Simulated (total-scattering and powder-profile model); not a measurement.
# Distances between atoms in Ba₃MgSi₂O₈: the function G(r)

Ba₃MgSi₂O₈, trigonal, space group P3̄ (No. 147); a = 9.850 Å and c = 7.373 Å (computed by DFT). G(r) = 4πr(ρ(r) − ρ₀) was simulated for X-rays from the atoms' positions and thermal motion, cut at Q = 30 Å⁻¹ as a measurement would be.

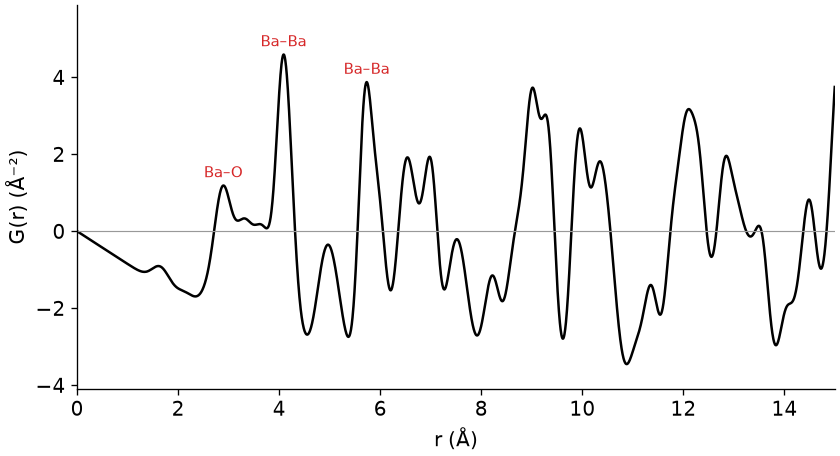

Si–O pairs make the first peak, at 1.61 Å. In the structure Si has four O neighbours at 1.62 to 1.67 Å. Next come Mg–O pairs at 2.13 to 2.21 Å. Below the first distance there are no pairs, so G(r) falls along −4πρ₀r, here with ρ₀ = 0.068 atoms/Å³. With X-rays a pair counts by the product of its electrons: Ba–Ba weighs 49 times as much as O–O.
